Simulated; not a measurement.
# CaI2 (model structure) sheet: optical absorption

A sheet has no bulk dielectric constant, so the results for CaI2 (model structure) are given per area. The cell was made here by substitution or stacking, whether or not such a phase is known.

Main program and level: unnamed code; DFT, PBE, plane-wave PAW, default files, scalar-relativistic, independent-particle optical response without local fields.

### 1. The starting structure

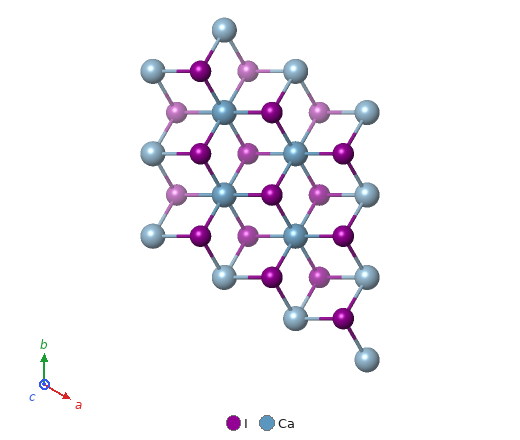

The starting structure, seen from above (iodine purple, calcium blue). 2×2×1 cells are drawn. Some periodic images of atoms are drawn too.

The cell holds 3 atoms: 2 I and 1 Ca. Cell: a = 4.451 Å, b = 4.451 Å, c = 31.197 Å, α = 90.0°, β = 90.0°, γ = 120.0°. All Mg replaced by Ca in a single layer of MgI2. Vacuum lies along c. The height across the vacuum is the one that the program set for its solve, not the one typed.

Structure file:

```cif
data_structure
_symmetry_space_group_name_H-M 'P 1'
_symmetry_Int_Tables_number 1
_cell_length_a 4.4512
_cell_length_b 4.4512
_cell_length_c 31.1972
_cell_angle_alpha 90.000
_cell_angle_beta 90.000
_cell_angle_gamma 120.000
_cell_volume 535.31
loop_
_atom_site_label
_atom_site_type_symbol
_atom_site_fract_x
_atom_site_fract_y
_atom_site_fract_z
_atom_site_occupancy
I1 I 0.00000 0.00000 0.37084 1
I2 I 0.66667 0.33333 0.25229 1
Ca3 Ca 0.33333 0.66667 0.31157 1
```

### 2. Relaxation

The structure was built or cut out here, so it is relaxed before any spectrum is computed.

This step: DFT, PBE, plane-wave PAW, default files, scalar-relativistic, relaxation.

Input file input.yaml:

```yaml
crystal:
  lattice:
    - [4.45124105, 0.0, 0.0]
    - [-2.22562053, 3.85488783, 0.0]
    - [0.0, 0.0, 19.44]
  atoms:
    - { symbol: I, position: [0.0, 0.0, 0.59512901] }
    - { symbol: I, position: [0.66666667, 0.33333333, 0.40487099] }
    - { symbol: Ca, position: [0.33333333, 0.66666667, 0.5] }
  periodic: [true, true, false]
kpoints:
  mp_grid: { grid: [7, 7, 1] }
scf:
  occupations: { method: fermi_dirac, width: 0.05 }
hamiltonian:
  xc: pbe
  pseudopotentials: { kind: paw }
output:
  forces: true
  stress: true
relax:
  f_tol: 0.02
  max_steps: 50
  cell: {}
```

The run is started by

```bash
> dft run input.yaml --threads 4 --pin off --max-ram 8192MiB --backend cpu --events-out ev --progress --plain --runs-dir out
```

Numbers of over 12 decimals in the logs are rounded to 6 here.

Log:

```text
Warning: crystal.periodic: the lattice vector that does not repeat stood 0.000° off the slab's normal, 19.440 Å along it as the deck builds it. The run solves the slab on a vector along the normal, 31.197 Å long, with every atom where it was (on the deck's vector they left 15.74 Å outside them, and the widest stretch free of ions among them is 1.85 Å). A fractional position that the run reports is one of the run's ce [...]
crystal.periodic: the lattice vector that does not repeat stood 0.000° off the slab's normal, 19.440 Å along it as the deck builds it. The run solves the slab on a vector along the normal, 31.197 Å long, with every atom where it was (on the deck's vector they left 15.74 Å outside them, and the widest stretch free of ions among them is 1.85 Å). A fractional position that the run reports is one of the run's cell, which [...]
Engine: dft, aarch64-unknown-linux-gnu
Pseudopotentials: kind: paw
Pseudopotential: I, paw, valence charge 17, recommended cutoff 420 eV (normal), I.paw
Pseudopotential: Ca, paw, valence charge 10, recommended cutoff 420 eV (normal), Ca.paw
Functional definition: PBE
  parameter kappa = 0.804
  parameter beta = 0.066725
  exchange = pbe_x(kappa = kappa, mu = beta*pi^2/3)
  correlation = pbe_c(beta = beta)
Crystal: 3 atoms, lattice volume = 535.314 Å³
Basis set: ecut = 420 eV, 10515 PW (Γ), exchange–correlation on 60×60×432 points (8 copies of the dense FFT grid, shifted against one another)
Bands: 27, of which v1, the nominal top of the filled ones, is band 22 counted from 1 (21 counted from 0)
Symmetry: 12 space group operations
Space group: P-3m1 (ITA 164), of the structure as read, at distance tolerance 8.1e-5 Å
k-points: 8 of 49
Non-local potential: I, projectors of the file, l = 0: 2, l = 1: 2, l = 2: 2, l = 3: 2
Non-local potential: Ca, projectors of the file, l = 0: 3, l = 1: 2, l = 2: 2
PAW form: soft (Blöchl's): semilocal exchange-correlation on the pseudo side does not see the compensation charge
PAW one-centre angular grid: I, 590 points (default); XC on 64 Gauss nodes
PAW one-centre angular grid: Ca, 110 points (default); XC on 64 Gauss nodes
Initial density: superposition of atomic densities (neutral atoms: chi_scale 0, normalization atom), corrected by the library's trained network
Initial wavefunctions: pseudopotential atomic-orbital guess
Functional: x = pbe(κ = 0.804, μ = 0.219515), c = pbe(β = 0.066725)
SCF iter   1: F=—  HF=-16847.598489 eV  |F-HF|=—  |Δ(HF+E_count)|=         —  Δρ=3.72e-4  dr2=1.62e-3  ethr=1.77e-3  ⟨swp⟩=20.2  Hψ=2040  notcnv=0
preconditioner: auto → Resta (q_TF=auto, 1.799 Å⁻¹)  ε∞=1.6  [insulator: Δε(μ)=3.730 eV  Ē_g=8.647 eV  σ=0.050 eV  W_gap=1.00  n_scr=58 (ndim 8)  ℏωp=6.4 eV  f_vac=0.758  D(μ)=0.00/eV (n_scr^D=0)  ε∞_Penn≈1.6  vacuum switching on, ρ_ref=5.4e-3 e/Å³]
SCF iter   2: F=—  HF=-16847.599355 eV  |F-HF|=—  |Δ(HF+E_count)|=   8.66e-4  Δρ=1.64e-4  dr2=1.90e-4  ethr=3.68e-6  ⟨swp⟩=3.4  Hψ=559  notcnv=0  defer=7
SCF iter   3: F=—  HF=-16847.599662 eV  |F-HF|=—  |Δ(HF+E_count)|=   3.07e-4  Δρ=8.38e-5  dr2=4.50e-5  ethr=4.31e-7  ⟨swp⟩=3.9  Hψ=442  notcnv=0  defer=7
SCF iter   4: F=—  HF=-16847.599946 eV  |F-HF|=—  |Δ(HF+E_count)|=   2.84e-4  Δρ=1.91e-5  dr2=2.51e-6  ethr=1.02e-7  ⟨swp⟩=3.1  Hψ=333  notcnv=0  defer=7
SCF iter   5: F=—  HF=-16847.599948 eV  |F-HF|=—  |Δ(HF+E_count)|=   2.11e-6  Δρ=6.57e-6  dr2=1.75e-7  ethr=5.71e-9  ⟨swp⟩=3.2  Hψ=399  notcnv=0  defer=7
SCF iter   6: F=-16847.599948 eV  HF=-16847.599948 eV  |F-HF|=6.09e-8  |Δ(HF+E_count)|=   4.18e-7  Δρ=1.68e-6  dr2=1.58e-8  ethr=2.27e-10  ⟨swp⟩=6.0  Hψ=837  notcnv=0
SCF 1 converged in 6 iterations: F = -16847.599948 eV  dr2 = 1.58e-8
  greatest PAW one-centre occupation: 0.999 electrons in one spin orbital (limit 2), on the I atom at site 1 (counted from 0), in its partial waves of l = 2
relax step   1: F+E_penalty+E_count = -16847.59994849 eV  Δ(F+E_penalty+E_count) = +0.000e0 eV  max|allowed force component| = 1.530e-1 eV/Å  Δτ_max = 0.0000 Å  P = +0.195 N/m  Ω = 535.314 Å³  fix = [c, alpha, beta]  reactions: c +0.000 N/m  (6 SCF iters, dr2 threshold 1.00e-7 eV, accepted)
Crystal: 3 atoms, lattice volume = 543.688 Å³
Basis set: ecut = 420 eV, 10671 PW (Γ), exchange–correlation on 60×60×432 points (8 copies of the dense FFT grid, shifted against one another)
Initial density: handed on by an earlier stage of this run
Initial wavefunctions: those handed on with the density
iter 1 solved again at ethr=2.06e-5 eV; its pass at ethr=3.10e-3 eV (dr2=9.08e-3 eV) is discarded
SCF iter   1: F=—  HF=-16847.613970 eV  |F-HF|=—  |Δ(HF+E_count)|=         —  Δρ=1.02e-3  dr2=8.60e-3  ethr=2.06e-5  ⟨swp⟩=3.1  Hψ=1632  notcnv=0
preconditioner: auto → Resta (q_TF=auto, 1.794 Å⁻¹)  ε∞=1.5  [insulator: Δε(μ)=3.828 eV  Ē_g=8.690 eV  σ=0.050 eV  W_gap=1.00  n_scr=58 (ndim 8)  ℏωp=6.4 eV  f_vac=0.763  D(μ)=0.00/eV (n_scr^D=0)  ε∞_Penn≈1.5  vacuum switching on, ρ_ref=5.5e-3 e/Å³]
SCF iter   2: F=—  HF=-16847.612433 eV  |F-HF|=—  |Δ(HF+E_count)|=   1.54e-3  Δρ=4.62e-4  dr2=1.20e-3  ethr=1.95e-5  ⟨swp⟩=4.0  Hψ=480  notcnv=0
SCF iter   3: F=—  HF=-16847.612249 eV  |F-HF|=—  |Δ(HF+E_count)|=   1.84e-4  Δρ=2.59e-4  dr2=2.47e-4  ethr=2.74e-6  ⟨swp⟩=3.2  Hψ=376  notcnv=0
SCF iter   4: F=—  HF=-16847.612412 eV  |F-HF|=—  |Δ(HF+E_count)|=   1.64e-4  Δρ=1.08e-4  dr2=5.14e-5  ethr=5.61e-7  ⟨swp⟩=1.8  Hψ=247  notcnv=0
SCF iter   5: F=—  HF=-16847.612413 eV  |F-HF|=—  |Δ(HF+E_count)|=   2.41e-7  Δρ=2.24e-5  dr2=2.02e-6  ethr=1.17e-7  ⟨swp⟩=2.0  Hψ=287  notcnv=0
SCF iter   6: F=-16847.612413 eV  HF=-16847.612413 eV  |F-HF|=2.45e-8  |Δ(HF+E_count)|=   3.27e-7  Δρ=2.67e-6  dr2=4.31e-8  ethr=6.82e-10  ⟨swp⟩=6.6  Hψ=893  notcnv=0
SCF 2 converged in 6 iterations: F = -16847.612413 eV  dr2 = 4.31e-8
relax step   2: F+E_penalty+E_count = -16847.61241309 eV  Δ(F+E_penalty+E_count) = -1.246e-2 eV  max|allowed force component| = 4.002e-2 eV/Å  Δτ_max = 0.0706 Å  P = +0.364 N/m  Ω = 543.688 Å³  energy of the carried Pulay correction = -1.415e-4 eV  fix = [c, alpha, beta]  reactions: c +0.000 N/m  (6 SCF iters, dr2 threshold 3.00e-7 eV, accepted)
Crystal: 3 atoms, lattice volume = 548.041 Å³
Basis set: ecut = 420 eV, 10731 PW (Γ), exchange–correlation on 60×60×432 points (8 copies of the dense FFT grid, shifted against one another)
iter 1 solved again at ethr=4.32e-7 eV; its pass at ethr=3.10e-3 eV (dr2=1.90e-4 eV) is discarded
SCF iter   1: F=—  HF=-16847.614542 eV  |F-HF|=—  |Δ(HF+E_count)|=         —  Δρ=1.06e-4  dr2=2.19e-4  ethr=4.32e-7  ⟨swp⟩=4.9  Hψ=1675  notcnv=0
preconditioner: auto → Resta (q_TF=auto, 1.792 Å⁻¹)  ε∞=1.5  [insulator: Δε(μ)=3.911 eV  Ē_g=8.726 eV  σ=0.050 eV  W_gap=1.00  n_scr=58 (ndim 8)  ℏωp=6.3 eV  f_vac=0.764  D(μ)=0.00/eV (n_scr^D=0)  ε∞_Penn≈1.5  vacuum switching on, ρ_ref=5.5e-3 e/Å³]
SCF iter   2: F=—  HF=-16847.614498 eV  |F-HF|=—  |Δ(HF+E_count)|=   4.44e-5  Δρ=5.98e-5  dr2=3.65e-5  ethr=4.32e-7  ⟨swp⟩=2.9  Hψ=342  notcnv=0
SCF iter   3: F=—  HF=-16847.614646 eV  |F-HF|=—  |Δ(HF+E_count)|=   1.49e-4  Δρ=2.99e-5  dr2=6.53e-6  ethr=8.30e-8  ⟨swp⟩=3.0  Hψ=348  notcnv=0
SCF iter   4: F=—  HF=-16847.614648 eV  |F-HF|=—  |Δ(HF+E_count)|=   1.42e-6  Δρ=8.44e-6  dr2=5.57e-7  ethr=1.48e-8  ⟨swp⟩=2.1  Hψ=283  notcnv=0
SCF iter   5: F=-16847.614648 eV  HF=-16847.614648 eV  |F-HF|=2.77e-8  |Δ(HF+E_count)|=   2.20e-7  Δρ=1.63e-6  dr2=1.49e-8  ethr=4.00e-10  ⟨swp⟩=6.5  Hψ=853  notcnv=0
SCF 3 converged in 5 iterations: F = -16847.614648 eV  dr2 = 1.49e-8
relax step   3: F+E_penalty+E_count = -16847.61464809 eV  Δ(F+E_penalty+E_count) = -2.235e-3 eV  max|allowed force component| = 2.783e-2 eV/Å  Δτ_max = 0.0050 Å  P = +0.245 N/m  Ω = 548.041 Å³  energy of the carried Pulay correction = -2.142e-4 eV  fix = [c, alpha, beta]  reactions: c +0.000 N/m  (5 SCF iters, dr2 threshold 1.76e-7 eV, accepted)
[...]
relax step   4: F+E_penalty+E_count = -16847.61648230 eV  Δ(F+E_penalty+E_count) = -1.834e-3 eV  max|allowed force component| = 7.542e-4 eV/Å  Δτ_max = 0.0095 Å  P = +0.009 N/m  Ω = 557.006 Å³  energy of the carried Pulay correction = -3.621e-4 eV  fix = [c, alpha, beta]  reactions: c +0.000 N/m  (5 SCF iters, dr2 threshold 8.01e-8 eV, accepted)
Basis set: ecut = 420 eV, 10923 PW (Γ), exchange–correlation on 64×64×432 points (8 copies of the dense FFT grid, shifted against one another)
Initial wavefunctions: pseudopotential atomic-orbital guess (no wavefunctions were taken with the density)
iter 1 solved again at ethr=1.53e-5 eV; its pass at ethr=3.10e-3 eV (dr2=6.73e-3 eV) is discarded
SCF iter   1: F=—  HF=-16847.595236 eV  |F-HF|=—  |Δ(HF+E_count)|=         —  Δρ=2.73e-4  dr2=1.26e-5  ethr=1.53e-5  ⟨swp⟩=4.0  Hψ=2451  notcnv=0
eigensolver tolerance schedule: the retry pair's looser diagonalisation over-reported the residual by 533.88 of it (diagonalisation noise at an unbounded share of the residual, at the tolerance the schedule requests for it); recorded, not acted on — ethr = c·dr2/N_el stays at c = 1.0e-1
preconditioner: auto → Resta (q_TF=auto, 1.787 Å⁻¹)  ε∞=1.5  [insulator: Δε(μ)=3.948 eV  Ē_g=8.671 eV  σ=0.050 eV  W_gap=1.00  n_scr=58 (ndim 8)  ℏωp=6.3 eV  f_vac=0.764  D(μ)=0.00/eV (n_scr^D=0)  ε∞_Penn≈1.5  vacuum switching on, ρ_ref=5.5e-3 e/Å³]
SCF iter   2: F=—  HF=-16847.609288 eV  |F-HF|=—  |Δ(HF+E_count)|=   1.41e-2  Δρ=1.37e-4  dr2=3.80e-6  ethr=2.86e-8  ⟨swp⟩=4.0  Hψ=472  notcnv=0
SCF iter   3: F=—  HF=-16847.615021 eV  |F-HF|=—  |Δ(HF+E_count)|=   5.73e-3  Δρ=5.61e-5  dr2=8.35e-7  ethr=8.64e-9  ⟨swp⟩=3.1  Hψ=338  notcnv=0
SCF iter   4: F=—  HF=-16847.616682 eV  |F-HF|=—  |Δ(HF+E_count)|=   1.66e-3  Δρ=1.13e-5  dr2=7.75e-8  ethr=1.90e-9  ⟨swp⟩=4.1  Hψ=495  notcnv=0
SCF iter   5: F=—  HF=-16847.616816 eV  |F-HF|=—  |Δ(HF+E_count)|=   1.34e-4  Δρ=1.33e-6  dr2=2.76e-9  ethr=1.76e-10  ⟨swp⟩=3.8  Hψ=483  notcnv=0
SCF iter   6: F=—  HF=-16847.616821 eV  |F-HF|=—  |Δ(HF+E_count)|=   4.96e-6  Δρ=1.67e-7  dr2=1.35e-10  ethr=6.27e-12  ⟨swp⟩=3.9  Hψ=468  notcnv=0
SCF iter   7: F=-16847.616821 eV  HF=-16847.616821 eV  |F-HF|=4.98e-10  |Δ(HF+E_count)|=   9.39e-8  Δρ=3.29e-8  dr2=8.18e-12  ethr=1.00e-12  ⟨swp⟩=8.9  Hψ=1175  notcnv=0
SCF 5 converged in 7 iterations: F = -16847.616821 eV  dr2 = 8.18e-12
relax step   5: F+E_penalty+E_count = -16847.61682076 eV  Δ(F+E_penalty+E_count) = -3.385e-4 eV  max|allowed force component| = 7.720e-4 eV/Å  Δτ_max = 0.0000 Å  P = +0.007 N/m  Ω = 557.006 Å³  fix = [c, alpha, beta]  reactions: c +0.000 N/m  stress off target by 7.50e-3 N/m on what of the cell is left free  SCF on the basis re-selected at this cell (its energy is not comparable with the rows above)  (7 SCF iters)
basis re-selected at this cell: Δ(F+E_penalty+E_count) = -3.385e-4 eV, ΔP = -0.001 N/m vs the last step (what re-selecting the basis moved, of the pressure what is left beyond the Pulay correction that the steps carried, after the strain that the cell walked since its last selection, with what the two solves' SCF thresholds leave and, on support functions, any second-order correction that the steps lacked; it is no measure of the basis error at this ecutwfc). The dense FFT grid was sized anew with the basis: this SCF ran on 32×32×216 points, the steps before it on 30×30×216, so part of this shift can come from that change (see relax.cell in the input reference). [rest of the remark cut]
SCF converged after 7 iterations
Free energy (F): -16847.616821 eV
Harris-Foulkes:  -16847.616821 eV  (|F-HF|=4.98e-10)
Internal energy: -16847.616821 eV  (E = F + TS)
E sigma→0 (E₀):  -16847.616821 eV
Fermi energy:    -4.781879 eV
--- Per-component energies (eV) ---
  E_band       = -1416.826559
  E_kinetic    = 654.352629
  E_local      = -63053.442459  (includes V_loc(G=0)·N_el)
  E_nonlocal   = -117.196090
  E_hartree    = 31213.666817
  E_xc         = -393.167811
  E_vxc        = -428.057347  (∫ρ·V_xc dr)
  E_paw        = -10492.059732  (= ΣΔE_a)
  E_vpaw       = -899.816969  (= ΣTr[D̂ρ^β])
  E_aug_tail   = -0.000020  (compensation charges beyond the density's cutoff)
  E_ewald      = 25340.229845
  E_smearing   = -0.000000  (= −TS)
  E_closure    = 0.000000  (closes the sum)
  Σ components = -16847.616821   (vs F -16847.616821, Δ=0.00e0)
--- Forces (eV/Å), atoms counted from 1 ---
  atom   1  I      0.00000000     0.00000000     0.00077196
  atom   2  I     -0.00000000    -0.00000000    -0.00077196
  atom   3  Ca     0.00000000    -0.00000000     0.00000000
  max |Σ_I F_I| component: 2.17e-19 eV/Å
--- 2D stress c σ (N/m, compression-positive) ---
        0.007496       0.000000      -0.000000
        0.000000       0.007496      -0.000000
       -0.000000      -0.000000       0.000000
  P = ½ c Tr σ = 0.0075 N/m
--- Relaxed structure (4 steps of the walk, 4 accepted, 1 SCFs on fresh bases) ---
  F+E_penalty+E_count = -16847.61682076 eV   max|allowed force component| = 7.720e-4 eV/Å   (the final SCF, on the basis selected at the relaxed cell)
  cell:  # Å, volume = 557.0060 Å³
    - [4.540531, 2.9446580893015676e-9, 0]
    - [-2.270265, 3.932215, 0]
    - [0, 0, 31.1972318176]
  atoms:
    - { symbol: I, position: [0, 0, 0.368114] }
    - { symbol: I, position: [0.666667, 0.333333, 0.255018] }
    - { symbol: Ca, position: [0.333333, 0.666667, 0.311566] }
```

Run time: 9.5 s. Hardware: 4 threads of Arm Neoverse V2, shared host; peak memory 0.82 GiB; 34 s of CPU time.

With the open boundary the program solves in a cell lengthened to 31.2 Å along the normal; volumes below are of that cell.

The steps of the relaxation:

```tsv
step	energy less that of the first step (eV)	largest force component (eV/Å)	volume (Å³)
1	0.0000	0.1530	535.31
2	-0.0125	0.0400	543.69
3	-0.0147	0.0278	548.04
4	-0.0165	0.0008	557.01
5*	-0.0169	0.0008	557.01
```

Relaxation steps marked * repeat the geometry before them on a plane-wave basis chosen anew for their cell, so energy and pressure can jump there.

Forces are held to the 12 operations that the run works with; a distortion that breaks them can't arise in this run.

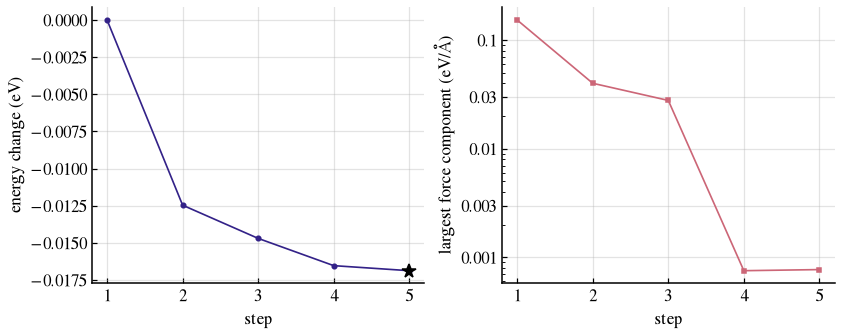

Energy and largest force along the relaxation. Stars mark steps on a basis chosen anew.

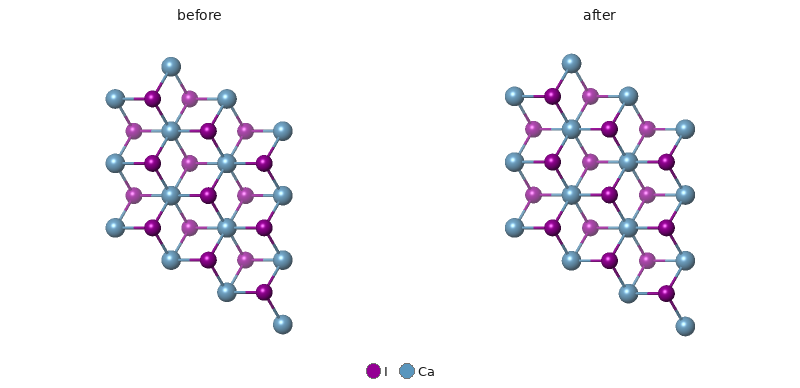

Before and after, at one scale.

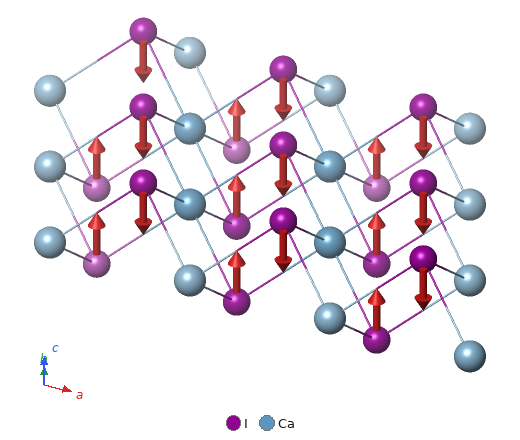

Displacements in the relaxation, exaggerated, measured against the changing cell; the longest in the cell stands for 0.09 Å. 2×2×1 cells are drawn. Some periodic images of atoms are drawn too.

```tsv
cell as run	before	after	change
a (Å)	4.451	4.541	+2.0 %
b (Å)	4.451	4.541	+2.0 %
```

The atoms that moved most (Å, along periodic axes as changes of fractional coordinates times the final cell, across vacuum about the mean position):

```tsv
atom	dx	dy	dz	length
I2	0.000	0.000	0.085	0.085
I1	0.000	0.000	-0.085	0.085
```

The relaxed structure:

```xyz
3
Lattice="4.5405 0.0000 0.0000 -2.2703 3.9322 0.0000 0.0000 0.0000 31.1972" Properties=species:S:1:pos:R:3
I     0.0000    0.0000   11.4842
I     2.2703    1.3107    7.9558
Ca    0.0000    2.6215    9.7200
```

The relaxation ends with a largest force component of 7.7e-4 eV/Å.

(Part 1 of 2 ends here.)

[Logs are printed without paths, hosts, clocks, repeated set-up lines and the standing remarks that a program may print on its own settings, such as how far it seeks lower states.]

[Hosts, paths, dates, database ids (printed as entryN), source tags and the programs' standing remarks are cut or masked in the printed files.]
